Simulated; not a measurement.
# Run report: ScAlSbP3, single-point calculation

System: ScAlSbP3 (P6/mmm, 12 atoms in the cell).
Method: DFT PBE, scalar-relativistic, plane waves, PAW, spin-polarised.

The structure was made by a generator, so it may or may not be a known phase. Figures and captions count atoms from 1; the log counts them from 0 in places.

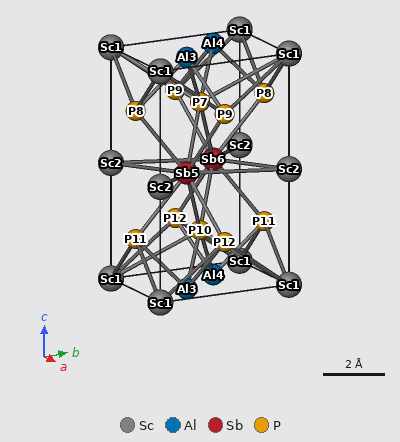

Fig. 1: The input geometry (ball-and-stick view of the cell of the calculation, seen slightly off an axis; atoms are numbered from 1 in the order of the input).

The input:
```yaml
crystal:
  lattice:
    - [6.0641116218, 0.0, 0.0]
    - [-3.0320558109, 5.2516747159, 0.0]
    - [0.0, 0.0, 7.7020640627]
  atoms:
    - { symbol: Sc, position: [0.0, 0.0, 0.0], spin: 1.0 }
    - { symbol: Sc, position: [0.0, 0.0, 0.5], spin: 1.0 }
    - { symbol: Al, position: [0.6666666667, 0.3333333333, 0.0] }
    - { symbol: Al, position: [0.3333333333, 0.6666666667, 0.0] }
    - { symbol: Sb, position: [0.6666666667, 0.3333333333, 0.5] }
    - { symbol: Sb, position: [0.3333333333, 0.6666666667, 0.5] }
    - { symbol: P, position: [0.5, 0.5, 0.7770112356] }
    - { symbol: P, position: [0.5, 0.0, 0.7770112356] }
    - { symbol: P, position: [0.0, 0.5, 0.7770112356] }
    - { symbol: P, position: [0.5, 0.5, 0.2229887644] }
    - { symbol: P, position: [0.5, 0.0, 0.2229887644] }
    - { symbol: P, position: [0.0, 0.5, 0.2229887644] }
basis:
  ecutwfc: 420
kpoints:
  mp_grid: { grid: [3, 3, 2] }
hamiltonian:
  xc: pbe
scf:
  occupations: { method: gaussian, width: 0.1 }
  lower_state_search: "off"
output:
  forces: true
  stress: true
  eigenvalues: true
  populations: true
magnetization:
  spin_polarized: true
```

Machine: 1 thread of Intel Xeon (Granite Rapids), 176 GiB of memory available, shared host.

Launched with:
```bash
dft run input.yaml --threads 1 --pin off --max-ram 2560MiB --backend cpu --events-out ev --progress --plain --runs-dir out
```

Output:
```
Engine: dft, x86_64-unknown-linux-gnu
Pseudopotentials: kind: paw
Pseudopotential: Sc, paw, valence charge 11, recommended cutoff 420 eV (normal), Sc.paw
Pseudopotential: Al, paw, valence charge 3, recommended cutoff 420 eV (normal), Al.paw
Pseudopotential: Sb, paw, valence charge 15, recommended cutoff 420 eV (normal), Sb.paw
Pseudopotential: P, paw, valence charge 5, recommended cutoff 420 eV (normal), P.paw
Functional definition: PBE
  parameter kappa = 0.804
  parameter beta = 0.06672455060314922
  exchange = pbe_x(kappa = kappa, mu = beta*pi^2/3)
  correlation = pbe_c(beta = beta)
Crystal: 12 atoms, lattice volume = 245.286 Å³
Basis set: ecut = 420 eV, 4771 PW (Γ), exchange–correlation on 90×90×108 points (8 copies of the dense FFT grid, shifted against one another)
Bands: 57, of which v1, the nominal top of the filled ones, is band 44 counted from 1 (43 counted from 0)
Symmetry: 24 space group operations
Space group: P6/mmm (ITA 191), of the structure as read, at distance tolerance 6.3e-5 Å
Magnetic group: BNS 191.233 (UNI 1463), of the structure as read, at distance tolerance 6.3e-5 Å
k-points: 6 of 18
Non-local potential: Sc, projectors of the file, l = 0: 3, l = 1: 2, l = 2: 3, l = 3: 1
Non-local potential: Al, projectors of the file, l = 0: 2, l = 1: 2, l = 2: 1
Non-local potential: Sb, projectors of the file, l = 0: 2, l = 1: 2, l = 2: 2, l = 3: 2
Non-local potential: P, projectors of the file, l = 0: 2, l = 1: 2, l = 2: 2
PAW form: soft (Blöchl's): semilocal exchange-correlation on the pseudo side does not see the compensation charge
PAW one-centre angular grid: Sc, 590 points (default); XC on 64 Gauss nodes
PAW one-centre angular grid: Al, 110 points (default); XC on 64 Gauss nodes
PAW one-centre angular grid: Sb, 590 points (default); XC on 64 Gauss nodes
PAW one-centre angular grid: P, 110 points (default); XC on 64 Gauss nodes
Initial density: superposition of atomic densities (chi_scale 0.1, normalization cell, long waves kept (reshape's long-wave potential 0.03 eV rms))
Starting moments: Σ|m| = 2 μB on 2 of 12 sites
Initial wavefunctions: pseudopotential atomic-orbital guess
Functional: x = pbe(κ = 0.804, μ = 0.2195149727645171), c = pbe(β = 0.06672455060314922)
SCF iter   1: F=—  HF=-22848.255106 eV  |F-HF|=—  |Δ(HF+E_count)|=         —  Δρ=2.47e-2 (↑1.95e-2 ↓2.47e-2)  dr2=1.38e1  dr2_m=4.80e-1  M=0.838 μB ∫|m|=1.309 μB  β_m=0.30  ethr=3.10e-3  ⟨swp⟩=7.3  Hψ=3182  notcnv=0
preconditioner: auto → Kerker (q_TF=auto, 2.300 Å⁻¹)  [metal: Δε(μ)=0.016 eV  Ē_g=6.417 eV  σ=0.100 eV  W_gap=0.09  n_scr=52 (ndim 8)  ℏωp=17.1 eV  f_vac=0.000  D(μ)=7.92/eV (n_scr^D=58)]
spin=Collinear: Kerker preconditioning applied to the charge; magnetization (m = ρ↑ − ρ↓) channel mixes plain (no charge-response kernel on spin).
SCF iter   2: F=—  HF=-22847.356929 eV  |F-HF|=—  |Δ(HF+E_count)|=   8.98e-1  Δρ=1.68e-2 (↑1.68e-2 ↓1.66e-2)  dr2=5.81e0  dr2_m=3.22e-1  M=0.771 μB ∫|m|=1.127 μB  β_m=0.30  ethr=3.10e-3  ⟨swp⟩=2.3  Hψ=885  notcnv=0  defer=54
preconditioner: auto → Resta (q_TF=auto, 2.300 Å⁻¹)  ε∞=7.9  [insulator: Δε(μ)=0.128 eV  Ē_g=6.485 eV  σ=0.100 eV  W_gap=0.63  n_scr=52 (ndim 8)  ℏωp=17.1 eV  f_vac=0.000  D(μ)=2.91/eV (n_scr^D=20)  ε∞_Penn≈7.9]
spin=Collinear: Resta preconditioning applied to the charge; magnetization (m = ρ↑ − ρ↓) channel mixes plain (no charge-response kernel on spin).
SCF iter   3: F=—  HF=-22846.576187 eV  |F-HF|=—  |Δ(HF+E_count)|=   7.81e-1  Δρ=1.23e-2 (↑9.81e-3 ↓1.23e-2)  dr2=2.03e0  dr2_m=1.66e-1  M=0.747 μB ∫|m|=1.123 μB  β_m=0.30  ethr=3.10e-3  ⟨swp⟩=3.5  Hψ=1391  notcnv=0  defer=50
SCF iter   4: F=—  HF=-22846.441382 eV  |F-HF|=—  |Δ(HF+E_count)|=   1.35e-1  Δρ=7.50e-3 (↑6.61e-3 ↓7.50e-3)  dr2=7.45e-2  dr2_m=9.80e-2  M=0.765 μB ∫|m|=1.058 μB  β_m=0.30  ethr=2.31e-3  ⟨swp⟩=3.0  Hψ=1103  notcnv=0  defer=47
SCF iter   5: F=—  HF=-22846.444575 eV  |F-HF|=—  |Δ(HF+E_count)|=   3.19e-3  Δρ=6.17e-3 (↑6.17e-3 ↓4.64e-3)  dr2=4.20e-2  dr2_m=6.19e-2  M=0.750 μB ∫|m|=0.994 μB  β_m=0.30  ethr=8.47e-5  ⟨swp⟩=2.2  Hψ=1159  notcnv=0  defer=48
SCF iter   6: F=—  HF=-22846.456074 eV  |F-HF|=—  |Δ(HF+E_count)|=   1.15e-2  Δρ=4.44e-3 (↑4.44e-3 ↓3.58e-3)  dr2=2.35e-2  dr2_m=3.40e-2  M=0.747 μB ∫|m|=0.972 μB  β_m=0.30  ethr=4.78e-5  ⟨swp⟩=2.4  Hψ=1048  notcnv=0  defer=48
SCF iter   7: F=—  HF=-22846.459081 eV  |F-HF|=—  |Δ(HF+E_count)|=   3.01e-3  Δρ=2.92e-3 (↑2.91e-3 ↓2.92e-3)  dr2=1.29e-3  dr2_m=1.89e-2  M=0.737 μB ∫|m|=0.951 μB  β_m=0.30  ethr=2.67e-5  ⟨swp⟩=2.2  Hψ=922  notcnv=0  defer=48
SCF iter   8: F=—  HF=-22846.462687 eV  |F-HF|=—  |Δ(HF+E_count)|=   3.61e-3  Δρ=2.28e-3 (↑2.12e-3 ↓2.28e-3)  dr2=6.05e-4  dr2_m=1.08e-2  M=0.733 μB ∫|m|=0.933 μB  β_m=0.30  ethr=1.46e-6  ⟨swp⟩=2.3  Hψ=1167  notcnv=0  defer=48
Mixer restart at iter 8: flushing history
spin-set hold released at iteration 8 (site moments contracting): the magnetisation degrees of freedom join the quasi-Newton model from the next iteration; the mixer history was flushed
SCF iter   9: F=—  HF=-22846.465009 eV  |F-HF|=—  |Δ(HF+E_count)|=   2.32e-3  Δρ=1.72e-3 (↑1.72e-3 ↓1.67e-3)  dr2=1.56e-4  dr2_m=6.44e-3  M=0.728 μB ∫|m|=0.916 μB  β_m=0.65  ethr=6.87e-7  ⟨swp⟩=2.0  Hψ=1171  notcnv=0  defer=48
SCF iter  10: F=—  HF=-22846.470319 eV  |F-HF|=—  |Δ(HF+E_count)|=   5.31e-3  Δρ=9.22e-4 (↑9.10e-4 ↓9.22e-4)  dr2=2.05e-2  dr2_m=2.21e-4  M=0.714 μB ∫|m|=0.866 μB  β_m=0.48  ethr=1.77e-7  ⟨swp⟩=3.7  Hψ=1361  notcnv=0  defer=48
SCF iter  11: F=—  HF=-22846.468868 eV  |F-HF|=—  |Δ(HF+E_count)|=   1.45e-3  Δρ=1.60e-4 (↑1.60e-4 ↓1.09e-4)  dr2=6.45e-5  dr2_m=3.42e-5  M=0.713 μB ∫|m|=0.856 μB  β_m=0.64  ethr=1.77e-7  ⟨swp⟩=3.1  Hψ=1234  notcnv=0  defer=48
SCF iter  12: F=—  HF=-22846.469055 eV  |F-HF|=—  |Δ(HF+E_count)|=   1.87e-4  Δρ=1.12e-4 (↑1.12e-4 ↓6.69e-5)  dr2=7.24e-5  dr2_m=1.23e-5  M=0.712 μB ∫|m|=0.848 μB  β_m=0.67  ethr=7.33e-8  ⟨swp⟩=2.1  Hψ=1220  notcnv=0  defer=48
SCF iter  13: F=—  HF=-22846.469084 eV  |F-HF|=—  |Δ(HF+E_count)|=   2.83e-5  Δρ=5.28e-5 (↑5.28e-5 ↓4.23e-5)  dr2=1.13e-5  dr2_m=3.91e-6  M=0.712 μB ∫|m|=0.844 μB  β_m=0.84  ethr=7.33e-8  ⟨swp⟩=2.1  Hψ=1139  notcnv=0  defer=48
SCF iter  14: F=—  HF=-22846.469097 eV  |F-HF|=—  |Δ(HF+E_count)|=   1.33e-5  Δρ=1.62e-5 (↑1.62e-5 ↓8.49e-6)  dr2=9.88e-7  dr2_m=2.55e-7  M=0.711 μB ∫|m|=0.839 μB  β_m=0.92  ethr=1.28e-8  ⟨swp⟩=2.3  Hψ=1211  notcnv=0  defer=48
iter 15 did not close the SCF: its close was put off for a magnetic moment that had not settled (scf_convergence_deferred on its scf_iter line)
SCF iter  15: F=-22846.469098 eV  HF=-22846.469098 eV  |F-HF|=9.52e-9  |Δ(HF+E_count)|=   8.67e-7  Δρ=1.88e-6 (↑1.88e-6 ↓1.17e-6)  dr2=1.03e-8  dr2_m=3.63e-9  M=0.710 μB ∫|m|=0.838 μB  β_m=0.96  ethr=1.14e-10  ⟨swp⟩=12.5  Hψ=3808  notcnv=0
iter 16 did not close the SCF: its close was put off for a magnetic moment that had not settled (scf_convergence_deferred on its scf_iter line)
SCF iter  16: F=-22846.469098 eV  HF=-22846.469098 eV  |F-HF|=7.79e-10  |Δ(HF+E_count)|=   2.14e-8  Δρ=4.55e-7 (↑4.18e-7 ↓4.55e-7)  dr2=4.19e-10  dr2_m=3.54e-10  M=0.710 μB ∫|m|=0.838 μB  β_m=0.98  ethr=1.17e-11  ⟨swp⟩=1.8  Hψ=1950  notcnv=0
SCF iter  17: F=-22846.469098 eV  HF=-22846.469098 eV  |F-HF|=6.55e-11  |Δ(HF+E_count)|=   1.52e-9  Δρ=1.78e-7 (↑1.78e-7 ↓1.54e-7)  dr2=5.87e-11  dr2_m=5.63e-11  M=0.710 μB ∫|m|=0.838 μB  ethr=1.00e-12  ⟨swp⟩=1.0  Hψ=1759  notcnv=0
SCF 1 converged in 17 iterations: F = -22846.469098 eV  dr2 = 5.87e-11
  greatest PAW one-centre occupation: 0.998 electrons in one spin orbital (limit 2), on the Sc atom at site 1 (counted from 0), in its partial waves of l = 0
```

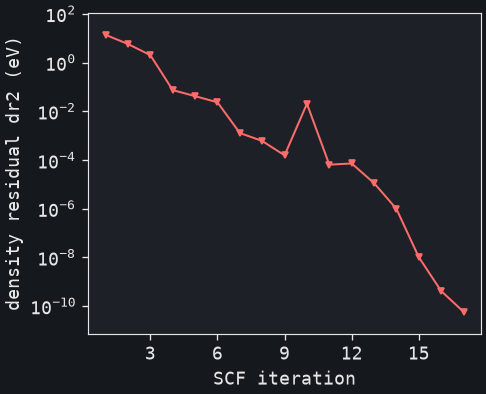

Fig. 2: Convergence of the self-consistent field: density residual dr2 against the SCF iteration. The residual comes down, with one marked jump up, by a factor of about 150, at step 10.

```
SCF converged after 17 iterations
Magnetization: 0.7101 μB (44.3550 up, 43.6450 down)
Absolute magnetization: 0.8383 μB (∫|ρ↑−ρ↓|, with the PAW one-centre terms)
Spin contamination: 0.0528 ħ² per cell (⟨S²⟩ above its minimum at these occupations)
Per-site moments (μB) at R_I (Å): [(0.188263320841683, 1.4374354608305444), (0.3327411735683914, 1.4442105468674469), (-0.0017159758989642852, 1.0116069652842121), (-0.0017159758989642665, 1.0116069652842126), (0.0006357852510140748, 1.1384196711915793), (0.0006357852510142293, 1.1384196711915793), (-0.0016021804695754965, 1.0116069652842128), (-0.001602180469575572, 1.0116069652842126), (-0.0016021804695755086, 1.0116069652842121), (-0.0016021804695755249, 1.0116069652842128), (-0.0016021804695755318, 1.0116069652842126), (-0.001602180469575424, 1.0116069652842121)]
Free energy (F): -22846.469098 eV
Harris-Foulkes:  -22846.469098 eV  (|F-HF|=6.55e-11)
Internal energy: -22846.446789 eV  (E = F + TS)
E sigma→0 (E₀):  -22846.457943 eV
Entropy (-TS):   -0.022309 eV (-1.859 meV/atom)
Fermi energy:    9.097963 eV
--- Per-component energies (eV) ---
  E_band       = -610.430665
  E_kinetic    = 1396.130326
  E_local      = -6048.941160  (includes V_loc(G=0)·N_el)
  E_nonlocal   = 1117.103613
  E_hartree    = 2535.270966
  E_xc         = -931.612779
  E_vxc        = -870.599315  (∫ρ·V_xc dr)
  E_paw        = -15413.151168  (= ΣΔE_a)
  E_vpaw       = -1274.666591  (= ΣTr[D̂ρ^β])
  E_aug_tail   = 0.000032  (compensation charges beyond the density's cutoff)
  E_ewald      = -5501.246620
  E_smearing   = -0.022309  (= −TS)
  E_closure    = -0.000000  (closes the sum)
  Σ components = -22846.469098   (vs F -22846.469098, Δ=0.00e0)
--- Forces (eV/Å), atoms counted from 1 ---
  atom   1  Sc    -0.00000000    -0.00000000     0.00000000
  atom   2  Sc    -0.00000000     0.00000000     0.00000000
  atom   3  Al     0.00000000     0.00000000     0.00000000
  atom   4  Al     0.00000000    -0.00000000     0.00000000
  atom   5  Sb     0.00000000    -0.00000000     0.00000000
  atom   6  Sb     0.00000000     0.00000000     0.00000000
  atom   7  P      0.00000000     0.00000000     0.02971660
  atom   8  P      0.00000000     0.00000000     0.02971660
  atom   9  P      0.00000000     0.00000000     0.02971660
  atom  10  P      0.00000000     0.00000000    -0.02971660
  atom  11  P      0.00000000     0.00000000    -0.02971660
  atom  12  P      0.00000000     0.00000000    -0.02971660
  max |Σ_I F_I| component: 1.39e-17 eV/Å
--- Stress (GPa, compression-positive) ---
       -0.343861       0.000000       0.000000
        0.000000      -0.343861       0.000000
        0.000000       0.000000       0.435854
  P = ⅓ Tr σ = -0.0840 GPa (-0.840 kbar)
--- Band table (eV; the first three rows and the last of 12) ---
  k-point 0 ↑: bands = ["-41.8999", "-41.8091", "-20.5461", "-20.4670", "-20.4670", "-20.4073", "-20.3784", "-20.3784", "-20.1246", "-20.1057", "-20.1055", "-20.1055", "-20.0922", "-20.0922", "-20.0657", "-20.0657", "-20.0441", "-20.0441", "-4.6415", "-3.0302", "-1.0855", "-0.9366", "-0.9366", "-0.4572", "0.1529", "0.1529", "2.2188", "3.1306", "3.9034", "3.9034", "4.4086", "4.4086", "4.9434", "5.4848", "5.4848", "5.9962", "7.8200", "8.2740", "8.2740", "8.4302", "8.4302", "9.2249", "9.2249", "9.5029", "9.8452", "10.0280", "10.0518", "10.0518", "10.2849", "10.2849", "10.3018", "10.3018", "10.3190", "10.3190", "10.3653", "10.5569", "11.0917"]
  k-point 1 ↑: bands = ["-41.8999", "-41.8091", "-20.5441", "-20.4670", "-20.4670", "-20.4094", "-20.3785", "-20.3785", "-20.1246", "-20.1057", "-20.1055", "-20.1055", "-20.0922", "-20.0922", "-20.0657", "-20.0657", "-20.0441", "-20.0441", "-4.2428", "-3.9062", "-0.6463", "-0.6463", "-0.3263", "-0.3252", "-0.3252", "0.3534", "1.3637", "2.2528", "4.7501", "4.7764", "4.7764", "4.8983", "4.8983", "5.3216", "5.3216", "5.8370", "5.8370", "7.0812", "8.3250", "8.5224", "9.0020", "9.0020", "9.5889", "9.5889", "9.7653", "9.9736", "10.0984", "10.1191", "10.1191", "10.2258", "10.2258", "10.6557", "10.6557", "10.6746", "10.7327", "10.7327", "10.9408"]
  k-point 2 ↑: bands = ["-41.8999", "-41.8091", "-20.5462", "-20.4662", "-20.4662", "-20.4073", "-20.3786", "-20.3785", "-20.1204", "-20.1112", "-20.1060", "-20.1030", "-20.0947", "-20.0917", "-20.0695", "-20.0640", "-20.0456", "-20.0411", "-4.2236", "-2.6421", "-2.6298", "-1.1116", "-1.0112", "-0.6870", "0.0674", "0.4136", "2.5943", "3.7329", "3.8265", "4.3902", "5.2658", "5.3415", "5.4989", "5.8797", "6.1730", "6.4514", "6.9179", "7.5528", "7.7591", "7.8221", "8.2875", "8.3126", "8.6130", "8.6901", "8.8619", "8.9708", "9.7522", "9.8268", "10.1264", "10.3139", "10.3359", "10.3634", "10.4306", "10.6614", "10.7356", "10.8460", "11.0722"]
  k-point 5 ↓: bands = ["-41.6704", "-41.6534", "-20.2642", "-20.2642", "-20.2420", "-20.2420", "-20.2403", "-20.2122", "-20.1160", "-20.1160", "-20.1069", "-20.0998", "-20.0998", "-20.0921", "-20.0746", "-20.0512", "-20.0512", "-20.0352", "-3.1622", "-3.1622", "-2.8332", "-2.8332", "-0.8411", "-0.5454", "1.1186", "1.1186", "3.3546", "3.3546", "4.4761", "4.4761", "4.5760", "4.5760", "4.8087", "5.3564", "5.7789", "6.1677", "7.8925", "7.8925", "8.0670", "8.2421", "8.2421", "8.2570", "8.4564", "8.4564", "9.7192", "9.7192", "9.8303", "9.8414", "10.1983", "10.1983", "10.7512", "10.7512", "10.7726", "10.7726", "11.0047", "11.0047", "11.0656"]
--- Löwdin populations: 12 sites ---
  site symbol       q [e]    m [muB]
     0     Sc     10.1511     0.2513
     1     Sc     10.2654     0.4386
     2     Al      2.9594    -0.0087
     3     Al      2.9594    -0.0087
     4     Sb     14.7007     0.0032
     5     Sb     14.7007     0.0032
     6      P      5.2151    -0.0030
     7      P      5.2151    -0.0030
     8      P      5.2151    -0.0030
     9      P      5.2151    -0.0030
    10      P      5.2151    -0.0030
    11      P      5.2151    -0.0030
  spilling = 0.011053 (of n_electrons = 88.000000)
```

File populations.tsv:
```
# site	symbol	l	j	q_up	q_dn
# orbitals = lowdin
# n_electrons = 88.000000
# spilling = 0.011053
0	Sc	0_3S	-	0.990127	0.990152
0	Sc	0_4S	-	0.248973	0.222354
0	Sc	1_3P	-	2.997421	2.997325
0	Sc	2_3D	-	0.964708	0.740064
1	Sc	0_3S	-	0.995947	0.995939
1	Sc	0_4S	-	0.317035	0.257092
1	Sc	1_3P	-	2.998299	2.998283
1	Sc	2_3D	-	1.040712	0.662113
2	Al	0_3S	-	0.452214	0.461661
2	Al	1_3P	-	1.023169	1.022399
3	Al	0_3S	-	0.452214	0.461661
3	Al	1_3P	-	1.023169	1.022399
4	Sb	0_5S	-	0.876936	0.876246
4	Sb	1_5P	-	1.476455	1.473987
4	Sb	2_4D	-	4.998576	4.998519
5	Sb	0_5S	-	0.876936	0.876246
5	Sb	1_5P	-	1.476455	1.473987
5	Sb	2_4D	-	4.998576	4.998519
6	P	0_3S	-	0.836189	0.835851
6	P	1_3P	-	1.769867	1.773165
7	P	0_3S	-	0.836189	0.835851
7	P	1_3P	-	1.769867	1.773165
8	P	0_3S	-	0.836189	0.835851
8	P	1_3P	-	1.769867	1.773165
9	P	0_3S	-	0.836189	0.835851
9	P	1_3P	-	1.769867	1.773165
10	P	0_3S	-	0.836189	0.835851
10	P	1_3P	-	1.769867	1.773165
11	P	0_3S	-	0.836189	0.835851
11	P	1_3P	-	1.769867	1.773165
```

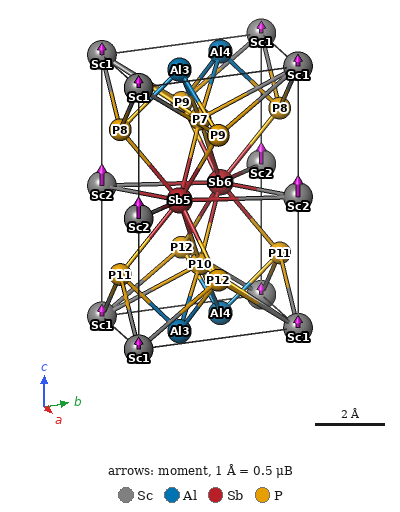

Fig. 3: Magnetic moments of the sites as pink arrows (ball-and-stick view of the cell of the calculation, seen slightly off an axis; atoms are numbered from 1 in the order of the input); small moments hardly show. The run is collinear, so the axis drawn is arbitrary. Site moments: Sc2 (0.33 μB); Sc1 (0.19 μB). They are counted near the atoms and needn't add up to the moment of the cell.

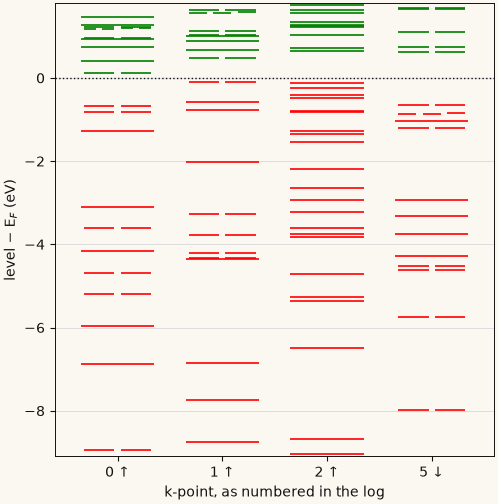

Fig. 4: Kohn–Sham levels near the Fermi level (dotted) at the few k-points that the log prints; levels within 0.02 eV of each other stand side by side. The system is metallic on the full mesh.

Key numbers:

```csv
quantity,value
outcome,converged
space group (tolerance 0.01 Å),P6/mmm (191)
electrons treated,88
free energy,−22846.4691 eV
Fermi energy,9.098 eV
gap on the k-point mesh,none (metallic)
net moment of the cell,0.71 μB
integrated absolute moment,0.84 μB
pressure,−0.08 GPa
largest force (length of the vector),0.030 eV/Å
wall time,12 s
peak memory,0.65 GiB
```
